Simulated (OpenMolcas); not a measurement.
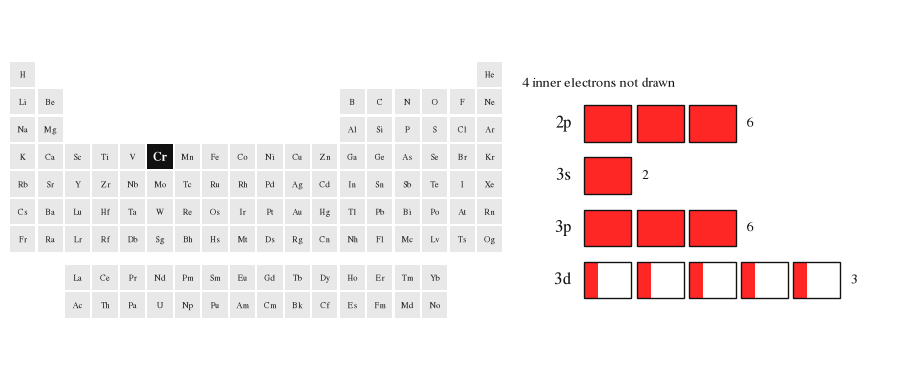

Left, the place of chromium in the periodic table; right, the outer shells of the leading configuration of the lowest level: a box for each of the 2l + 1 orbitals, shaded by the share of the shell that is filled, with the electron count at the right.

Cr³⁺: multiconfigurational calculation

- system: Cr³⁺, among 4 point charges of −1.5 e at 2.1 Å, tetrahedron (Td), whose field is part of the energies.
- method: state-averaged CASSCF, active space 3 electrons in the shell 3d, basis ANO-RCC-VDZP, DKH2 scalar Hamiltonian, spin-orbit coupling by RASSI with atomic mean-field integrals (OpenMolcas)

## The input
```
&GATEWAY
Coord
1

Cr 0.0 0.0 0.0
Basis=ANO-RCC-VDZP
Group=NoSym
NoMove
AngMom=0.0 0.0 0.0
AMFI
XField
4 Angstrom 0
1.212436 1.212436 1.212436 -1.500000
1.212436 -1.212436 -1.212436 -1.500000
-1.212436 1.212436 -1.212436 -1.500000
-1.212436 -1.212436 1.212436 -1.500000
&SEWARD
&RASSCF
FileOrb=start.orb
Symmetry=1
Spin=4
nActEl=3 0 0
Inactive=9
Ras2=5
CIRoot=10 10 1
SDav=10
CIMx=300
Iter=120 100
PrWF=0.3
OrbListing=Nothing
MaxOrb=0
>>> COPY $Project.JobIph JOB001
&RASSCF
FileOrb=start.orb
Symmetry=1
Spin=2
nActEl=3 0 0
Inactive=9
Ras2=5
CIRoot=40 40 1
SDav=40
CIMx=300
Iter=120 100
PrWF=0.3
OrbListing=Nothing
MaxOrb=0
>>> COPY $Project.JobIph JOB002
&RASSI
NrOfJobIphs=2 10 40
1 2 3 4 5 6 7 8 9 10
1 2 3 4 5 6 7 8 9 10 11 12 13 14 15 16 17 18 19 20 21 22 23 24 25 26 27
28 29 30 31 32 33 34 35 36 37 38 39 40
IphNames
JOB001
JOB002
EJob
SpinOrbit
DIPRint=1.0
SOCoupling=1000.0
Subsets=2
Property=9
'ANGMOM' 1 'ANGMOM' 2 'ANGMOM' 3 'MLTPL  1' 1 'MLTPL  1' 2 'MLTPL  1' 3
'AMFI' 1 'AMFI' 2 'AMFI' 3
SOProperty=3
'ANGMOM' 1 'ANGMOM' 2 'ANGMOM' 3
```

The file start.orb holds starting orbitals from an earlier step. A driver script formed the levels outside the program, from RASSI's spin-orbit matrix and the active-space energies, averaged over the components of each term or state.

Hardware: 1 thread of Arm Neoverse V2, 24 GiB of memory available, shared host.

Command:
```bash
OMP_NUM_THREADS=1 MOLCAS_MEM=1689 MOLCAS_PROJECT=a pymolcas a.inp > a.log  # once for each step of the input, in one work folder
```

## Output (extracts)
```
--- SEWARD ---
Basis set label: CR.ANO-RCC...5S4P2D1F.

      Electronic valence basis set:
      ------------------
      Associated Effective Charge  24.000000 au
      Associated Actual Charge     24.000000 au
      Nuclear Model: Point charge

      Shell  nPrim  nBasis  Cartesian Spherical Contaminant
         s      21       5        X
         p      15       4        X
         d      10       2                 X
         f       6       1                 X
                  Relativistic Douglas-Kroll-Hess integrals:
                    - DKH order of Hamiltonian: 2
                    - DKH order of Properties : 0
                  Atomic mean-field integrals
--- RASSCF ---
Wave function specifications:
      -----------------------------

      Number of closed shell electrons          18
      Number of electrons in active shells       3
      Max number of holes in RAS1 space          0
      Max nr of electrons in RAS3 space          0
      Number of inactive orbitals                9
      Number of active orbitals                  5
      Number of secondary orbitals              20
      Spin quantum number                      1.5
      State symmetry                             1
Orbital specifications:
      -----------------------

      Symmetry species                           1
                                                 a
      Frozen orbitals                            0
      Inactive orbitals                          9
      Active orbitals                            5
      RAS1 orbitals                              0
      RAS2 orbitals                              5
      RAS3 orbitals                              0
      Secondary orbitals                        20
      Deleted orbitals                           0
      Number of basis functions                 34
      Number of CSFs                            10
      Number of root(s) required                10
      Iter CI   SX   CI       RASSCF       Energy    max ROT     max BLB   max BLB  Level Ln srch  Step   QN
          iter iter root      energy       change     param      element    value   shift minimum  type update
 Nr of preliminary CI iterations:   1
      Total energies have been shifted. Add                -1000.00 au
        1   1    7    0   -52.02284056    0.00E+00  -2.24E-01*   8  21 1 -3.80E-01*  0.00   0.00    SX    NO
        2   1    7    0   -52.24729668   -2.24E-01*  5.71E-02    9  22 1  2.24E-01*  0.30   0.00    SX    NO
        3   1    7    0   -52.27067121   -2.34E-02*  2.86E-02    7  20 1 -5.47E-02*  0.18   0.00    SX    NO
        4   1    7    0   -52.27334975   -2.68E-03*  1.11E-02    9  22 1  2.87E-02*  0.22   0.00    SX    NO
        5   1    6    0   -52.27386608   -5.16E-04*  3.40E-03    8  21 1 -1.12E-02*  0.20   0.71    QN   YES
        6   1    5    0   -52.27397547   -1.09E-04*  6.85E-05    4  21 1  1.05E-04*  0.21   1.01    QN   YES
        7   1    4    0   -52.27397551   -3.72E-08* -1.29E-05    8  13 1  3.57E-05   0.21   1.19    QN   YES
        8   1    4    0   -52.27397551   -2.18E-09  -2.37E-06    8  13 1  6.32E-06   0.21   1.10    QN   YES
      Convergence after  8 iterations
        9   1    4    0   -52.27397551   -6.80E-11  -2.37E-06    9  10 1  8.81E-07   0.21   1.10    QN   YES
      Natural orbitals and occupation numbers for root  1
      sym 1:   0.032528   0.967472   0.967472   0.032528   1.000000
      Natural orbitals and occupation numbers for root  2
      sym 1:   0.064859   0.064859   1.000000   0.935141   0.935141
      Natural orbitals and occupation numbers for root  3
      sym 1:   0.892530   0.107470   1.000000   0.107470   0.892530
::    RASSCF root number  1 Total energy:  -1052.30107654
::    RASSCF root number  2 Total energy:  -1052.30107654
::    RASSCF root number  3 Total energy:  -1052.30107654
::    RASSCF root number  4 Total energy:  -1052.29669928
::    RASSCF root number  5 Total energy:  -1052.29669928
::    RASSCF root number  6 Total energy:  -1052.29669928
::    RASSCF root number  7 Total energy:  -1052.29126833
::    RASSCF root number  8 Total energy:  -1052.21838643
::    RASSCF root number  9 Total energy:  -1052.21838643
::    RASSCF root number 10 Total energy:  -1052.21838643
--- RASSCF ---
Wave function specifications:
      -----------------------------

      Number of closed shell electrons          18
      Number of electrons in active shells       3
      Max number of holes in RAS1 space          0
      Max nr of electrons in RAS3 space          0
      Number of inactive orbitals                9
      Number of active orbitals                  5
      Number of secondary orbitals              20
      Spin quantum number                      0.5
      State symmetry                             1
Orbital specifications:
      -----------------------

      Symmetry species                           1
                                                 a
      Frozen orbitals                            0
      Inactive orbitals                          9
      Active orbitals                            5
      RAS1 orbitals                              0
      RAS2 orbitals                              5
      RAS3 orbitals                              0
      Secondary orbitals                        20
      Deleted orbitals                           0
      Number of basis functions                 34
      Number of CSFs                            40
      Number of root(s) required                40
      Iter CI   SX   CI       RASSCF       Energy    max ROT     max BLB   max BLB  Level Ln srch  Step   QN
          iter iter root      energy       change     param      element    value   shift minimum  type update
 Nr of preliminary CI iterations:   1
      Total energies have been shifted. Add                -1000.00 au
        1   1    6    0   -52.15850279    0.00E+00  -1.69E-02   10  23 1 -1.36E-02*  0.21   0.00    SX    NO
        2   1    6    0   -52.15950988   -1.01E-03* -2.98E-03    7  20 1 -1.49E-02*  0.19   0.00    SX    NO
        3   1    6    0   -52.15960815   -9.83E-05*  2.15E-03    7  20 1  3.81E-03*  0.20   0.00    SX    NO
        4   1    6    0   -52.15962385   -1.57E-05*  7.80E-04    7  20 1 -2.19E-03*  0.19   0.00    SX    NO
        5   1    6    0   -52.15962672   -2.87E-06* -2.61E-04    7  20 1  8.64E-04*  0.19   0.70    QN   YES
        6   1    4    0   -52.15962741   -6.82E-07*  5.47E-06    6  16 1 -1.45E-05   0.19   1.00    QN   YES
        7   1    3    0   -52.15962741   -3.49E-10   1.13E-06    6  16 1 -3.48E-06   0.19   1.24    QN   YES
      Convergence after  7 iterations
        8   1    3    0   -52.15962741   -1.64E-11   1.13E-06    7  11 1 -1.49E-07   0.19   1.24    QN   YES
      Natural orbitals and occupation numbers for root  1
      sym 1:   0.717049   0.347883   0.426357   0.323787   1.184924
      Natural orbitals and occupation numbers for root  2
      sym 1:   0.305661   0.384135   1.184924   0.408231   0.717049
      Natural orbitals and occupation numbers for root  3
      sym 1:   0.842256   0.545513   0.479968   0.488225   0.644038
::    RASSCF root number  1 Total energy:  -1052.21921574
::    RASSCF root number  2 Total energy:  -1052.21921574
::    RASSCF root number  3 Total energy:  -1052.21887641
::    RASSCF root number  4 Total energy:  -1052.21887641
::    RASSCF root number  5 Total energy:  -1052.21887641
::    RASSCF root number  6 Total energy:  -1052.21746036
::    RASSCF root number  7 Total energy:  -1052.21746036
::    RASSCF root number  8 Total energy:  -1052.21746036
::    RASSCF root number  9 Total energy:  -1052.21607576
::    RASSCF root number 10 Total energy:  -1052.19388036
::    RASSCF root number 11 Total energy:  -1052.19388036
::    RASSCF root number 12 Total energy:  -1052.19388036
::    RASSCF root number 13 Total energy:  -1052.19225405
::    RASSCF root number 14 Total energy:  -1052.19225405
::    RASSCF root number 15 Total energy:  -1052.19225405
::    RASSCF root number 16 Total energy:  -1052.19154297
::    RASSCF root number 17 Total energy:  -1052.19154297
::    RASSCF root number 18 Total energy:  -1052.19154297
::    RASSCF root number 19 Total energy:  -1052.19135220
::    RASSCF root number 20 Total energy:  -1052.19135220
::    RASSCF root number 21 Total energy:  -1052.18740445
::    RASSCF root number 22 Total energy:  -1052.18740445
::    RASSCF root number 23 Total energy:  -1052.18740445
::    RASSCF root number 24 Total energy:  -1052.18177450
::    RASSCF root number 25 Total energy:  -1052.18177450
::    RASSCF root number 26 Total energy:  -1052.18073200
::    RASSCF root number 27 Total energy:  -1052.18073200
::    RASSCF root number 28 Total energy:  -1052.18073200
::    RASSCF root number 29 Total energy:  -1052.11395264
::    RASSCF root number 30 Total energy:  -1052.11395264
--- RASSI ---
SPIN-FREE ENERGIES:
  (Shifted by EMIN (a.u.) =      -1052.3010765380)

 SF State       Relative EMIN(au)   Rel lowest level(eV)    D:o, cm**(-1)      L_eff

     1             0.0000000000        0.0000000000              0.0000         3.0
     2             0.0000000000        0.0000000000              0.0000         3.0
     3             0.0000000000        0.0000000000              0.0000         3.0
     4             0.0043772531        0.1191111248            960.6960         3.0
     5             0.0043772531        0.1191111248            960.6960         3.0
     6             0.0043772531        0.1191111248            960.6960         3.0
     7             0.0098082081        0.2668949384           2152.6529         3.0
    11             0.0818607994        2.2275458318          17966.3688         4.0
    12             0.0818607994        2.2275458318          17966.3688         4.0
    13             0.0822001245        2.2367793360          18040.8420         4.0
    14             0.0822001245        2.2367793360          18040.8420         4.0
    15             0.0822001245        2.2367793360          18040.8420         4.0
    10             0.0826901129        2.2501126017          18148.3821         1.0
     8             0.0826901129        2.2501126017          18148.3821         1.0
     9             0.0826901129        2.2501126017          18148.3821         1.0
    16             0.0836161755        2.2753120491          18351.6293         4.0
    17             0.0836161755        2.2753120491          18351.6293         4.0
    18             0.0836161755        2.2753120491          18351.6293         4.0
    19             0.0850007767        2.3129889672          18655.5141         4.0
    20             0.1071961800        2.9169566573          23526.8421         3.0
    21             0.1071961800        2.9169566573          23526.8421         3.0
    22             0.1071961800        2.9169566573          23526.8421         3.0
    23             0.1088224910        2.9612108336          23883.7761         5.0
    24             0.1088224910        2.9612108336          23883.7761         5.0
    25             0.1088224910        2.9612108336          23883.7761         5.0
    26             0.1095335674        2.9805602089          24039.8393         4.8
    27             0.1095335674        2.9805602089          24039.8393         4.8
    28             0.1095335674        2.9805602089          24039.8393         4.8
    29             0.1097243406        2.9857514119          24081.7092         4.9
    30             0.1097243406        2.9857514119          24081.7092         4.9
    31             0.1136720853        3.0931750195          24948.1390         3.9
    32             0.1136720853        3.0931750195          24948.1390         3.9
    33             0.1136720853        3.0931750195          24948.1390         3.9
    34             0.1193020389        3.2463738599          26183.7710         2.1
    35             0.1193020389        3.2463738599          26183.7710         2.1
    36             0.1203445349        3.2747416205          26412.5724         2.4
    37             0.1203445349        3.2747416205          26412.5724         2.4
    38             0.1203445349        3.2747416205          26412.5724         2.4
    39             0.1871238945        5.0919005686          41068.9478         3.0
    40             0.1871238945        5.0919005686          41068.9478         3.0
Eigenvalues of complex Hamiltonian:
   -----------------------------------
  (Shifted by EMIN (a.u.) =      -1052.3010765380)

 SO State       Relative EMIN(au)   Rel lowest level(eV)    D:o, cm**(-1)     J-value

     1            -0.0016648521        0.0000000000              0.0000         1.8
     2            -0.0016648521        0.0000000000              0.0000         1.7
     3            -0.0016648521        0.0000000000              0.0000         1.5
     4            -0.0016648521        0.0000000000              0.0000         1.8
     5            -0.0011719962        0.0134112917            108.1694         2.2
     6            -0.0011719962        0.0134112917            108.1694         2.2
     7             0.0002268161        0.0514749128            415.1732         2.9
     8             0.0002268161        0.0514749128            415.1732         2.6
     9             0.0002268161        0.0514749128            415.1732         2.8
    10             0.0002268161        0.0514749128            415.1732         2.5
    11             0.0014861626        0.0857434767            691.5678         3.3
    12             0.0014861626        0.0857434767            691.5678         3.3
    13             0.0039012935        0.1514625383           1221.6278         2.6
    14             0.0039012935        0.1514625383           1221.6278         2.6
    15             0.0039627120        0.1531338202           1235.1076         2.5
    16             0.0039627120        0.1531338202           1235.1076         2.5
    17             0.0039627120        0.1531338202           1235.1076         2.7
    18             0.0039627120        0.1531338202           1235.1076         2.6
    19             0.0048706848        0.1778410197           1434.3846         3.1
    20             0.0048706848        0.1778410197           1434.3846         3.1
    21             0.0052940478        0.1893613131           1527.3020         3.8
    22             0.0052940478        0.1893613131           1527.3020         3.7
    23             0.0052940478        0.1893613131           1527.3020         2.9
    24             0.0052940478        0.1893613131           1527.3020         2.9
    25             0.0102780193        0.3249820871           2621.1573         2.9
    26             0.0102780193        0.3249820871           2621.1573         3.5
    27             0.0102780193        0.3249820871           2621.1573         3.5
    28             0.0102780193        0.3249820871           2621.1573         2.9
    29             0.0811600458        2.2537802868          18177.9639         2.5
    30             0.0811600458        2.2537802868          18177.9639         2.5
    31             0.0811600458        2.2537802868          18177.9639         3.3
    32             0.0811600458        2.2537802868          18177.9639         3.3
    33             0.0811851877        2.2544644322          18183.4819         2.8
    34             0.0811851877        2.2544644322          18183.4819         2.8
    35             0.0814439202        2.2615049039          18240.2672         0.4
    36             0.0814439202        2.2615049039          18240.2672         0.4
    37             0.0819640855        2.2756593212          18354.4302         1.4
    38             0.0819640855        2.2756593212          18354.4302         1.2
    39             0.0819640855        2.2756593212          18354.4302         1.1
    40             0.0819640855        2.2756593212          18354.4302         1.0
    41             0.0828859388        2.3007442295          18556.7537         3.0
Weights of the five most important spin-orbit-free states for each spin-orbit state.

 SO State  Total energy (au)           Spin-free states, spin, and weights
 -------------------------------------------------------------------------------------------------------
    1        -0.001665       3 1.5  0.4137    1 1.5  0.2841    2 1.5  0.2097    4 1.5  0.0365    5 1.5  0.0283
    2        -0.001665       2 1.5  0.3873    3 1.5  0.2788    1 1.5  0.2414    5 1.5  0.0422    6 1.5  0.0275
    3        -0.001665       2 1.5  0.4344    1 1.5  0.3526    3 1.5  0.1205    6 1.5  0.0447    5 1.5  0.0254
    4        -0.001665       3 1.5  0.3969    1 1.5  0.3319    2 1.5  0.1786    4 1.5  0.0428    5 1.5  0.0254
    5        -0.001172       3 1.5  0.3254    2 1.5  0.3254    1 1.5  0.3254    6 1.5  0.0079    4 1.5  0.0079
    6        -0.001172       3 1.5  0.3254    2 1.5  0.3254    1 1.5  0.3254    5 1.5  0.0079    6 1.5  0.0079
    7         0.000227       3 1.5  0.5400    1 1.5  0.2220    2 1.5  0.1455    4 1.5  0.0369    5 1.5  0.0328
    8         0.000227       2 1.5  0.5388    1 1.5  0.2417    3 1.5  0.1270    6 1.5  0.0370    5 1.5  0.0314
    9         0.000227       3 1.5  0.4591    1 1.5  0.3814    2 1.5  0.0669    4 1.5  0.0382    5 1.5  0.0293
   10         0.000227       2 1.5  0.4587    1 1.5  0.3648    3 1.5  0.0839    6 1.5  0.0395    5 1.5  0.0278
   11         0.001486       3 1.5  0.3159    2 1.5  0.3159    1 1.5  0.3159    5 1.5  0.0173    6 1.5  0.0173
   12         0.001486       3 1.5  0.3159    2 1.5  0.3159    1 1.5  0.3159    4 1.5  0.0173    5 1.5  0.0173
```

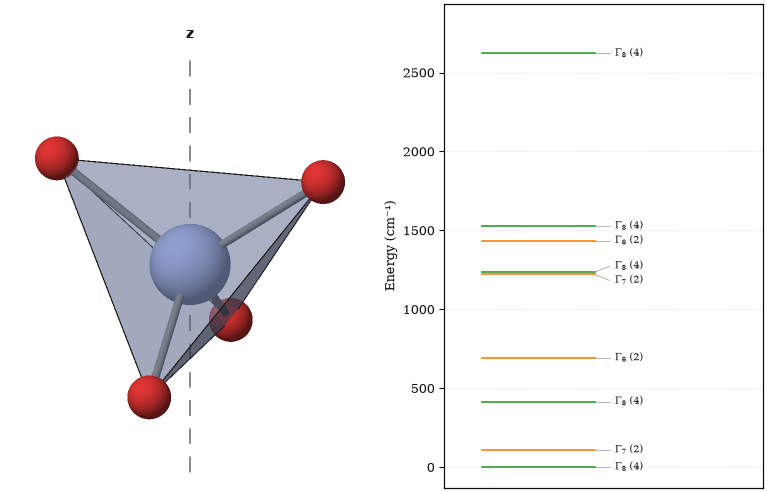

Cr³⁺ (3d³) among 4 point charges of −1.5 e at 2.1 Å, arranged as: tetrahedron (Td), with its levels. Labels give the representation in O, Td, D4 or D3 as the site allows (double group for half-integer spin) where it could be assigned and, in brackets, the degeneracy; spin-free states, where drawn, share the zero of the spin-orbit levels. The ground level is Γ₈, 4-fold degenerate, 100 % from states of spin multiplicity 4. The next level lies at 108 cm⁻¹ (Γ₇).

## Key numbers

- outcome: converged
- energy of the lowest spin-free term: −1052.30108 hartree
- energy of the lowest spin-orbit level: −1052.30274 hartree
- largest spread among components of a term: 0.0 cm⁻¹
- wall time: 8.4 s

## Remarks

Without dynamic correlation the splittings between terms come out too large, often by 20 to 50 %. Caveats: point charges lack covalency, field too small at true ligand charges.
